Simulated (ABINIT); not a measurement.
SnS (Pnma), treated twice.

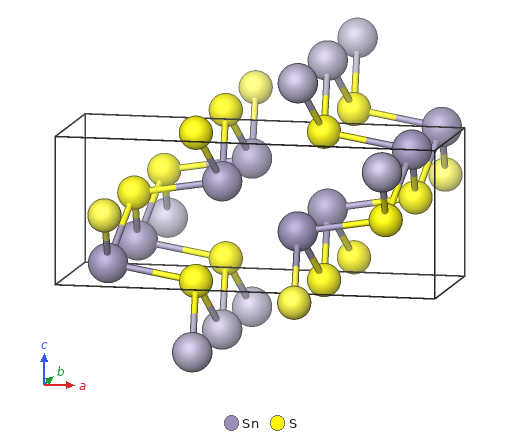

The structure (tin purple, sulfur yellow). 1×2×1 cells are drawn. Some periodic images of atoms are drawn too.

```cif
data_structure
_symmetry_space_group_name_H-M 'P 1'
_symmetry_Int_Tables_number 1
_cell_length_a 11.2000
_cell_length_b 3.9870
_cell_length_c 4.3340
_cell_angle_alpha 90.000
_cell_angle_beta 90.000
_cell_angle_gamma 90.000
_cell_volume 193.53
loop_
_atom_site_label
_atom_site_type_symbol
_atom_site_fract_x
_atom_site_fract_y
_atom_site_fract_z
_atom_site_occupancy
Sn1 Sn 0.11940 0.25000 0.11980 1
Sn2 Sn 0.38060 0.75000 0.61980 1
Sn3 Sn 0.61940 0.25000 0.38020 1
Sn4 Sn 0.88060 0.75000 0.88020 1
S5 S 0.85080 0.25000 0.47930 1
S6 S 0.64920 0.75000 0.97930 1
S7 S 0.35080 0.25000 0.02070 1
S8 S 0.14920 0.75000 0.52070 1
```

The cell and positions come from the Crystallography Open Database and are kept as given unless a step says otherwise.

The first (ABINIT, G0W0 on PBE, norm-conserving files, 1×2×2 mesh, 108 bands, screening to 50.3 eV, Godby-Needs plasmon pole) moved the gap on the mesh from 1.03 eV to 1.23 eV.

**Question.** What gap does the second give (ABINIT, G0W0 on PBE, norm-conserving files, 1×2×2 mesh, 182 bands, screening to 90.6 eV, Godby-Needs plasmon pole)?

1.22 eV, that is −0.01 eV from the first. More bands and a higher cutoff deepen the correlation part, unequally for the two edges.

A denser mesh or path gives a starting gap of 0.84 eV: the GW mesh misses a band edge, so its gaps are not the fundamental one.

The 1×2×2 mesh is coarse for this cell, which bears on the long-range parts of exchange and screening.

Measured cost of this study's runs, whether or not they are used above (ABINIT, PBE, SnS, 8 atoms, cutoff 38 Ha), all on 4 MPI ranks of Arm Neoverse V2, shared host:

| run | k-mesh | bands | screening cutoff | frequencies | wall time |
| --- | --- | --- | --- | --- | --- |
| SCF | 2×4×4 | – | – | – | 3.5 min |
| states at fixed density | 1×2×2 | 521 | – | – | 9.4 min |
| screening | 1×2×2 | 108 | 1.9 Ha | plasmon pole | 53 s |
| G0W0 self-energy | 1×2×2 | 108 | 1.9 Ha | plasmon pole | 11 s |
| screening | 1×2×2 | 182 | 3.3 Ha | plasmon pole | 2.4 min |
| G0W0 self-energy | 1×2×2 | 182 | 3.3 Ha | plasmon pole | 26 s |

Each time is that of one step. Some steps read the files of earlier runs, which need not all be listed here.

[Paths, hosts, dates, memory and timing lines, banners, echoed tables and standing remarks are left out of the program output.]

[Logs are printed without paths, hosts, clocks, repeated set-up lines and the standing remarks that a program may print on its own settings, such as how far it seeks lower states.]

[Runs of the session that timed out or met a known fault of the program may be left out.]

[Hosts, paths, dates, database ids (printed as entryN), source tags and the programs' standing remarks are cut or masked in the printed files.]

[G0W0 gaps are taken among the corrected bands and points alone; a level outside them can change the order at an edge.]

[Where the unnamed code stands beside ABINIT at settings called matched, ABINIT's density can come from a denser mesh and the files from another edition; pairs whose starting gaps differed by over 0.03 eV were left out, so agreement reads better than it is.]
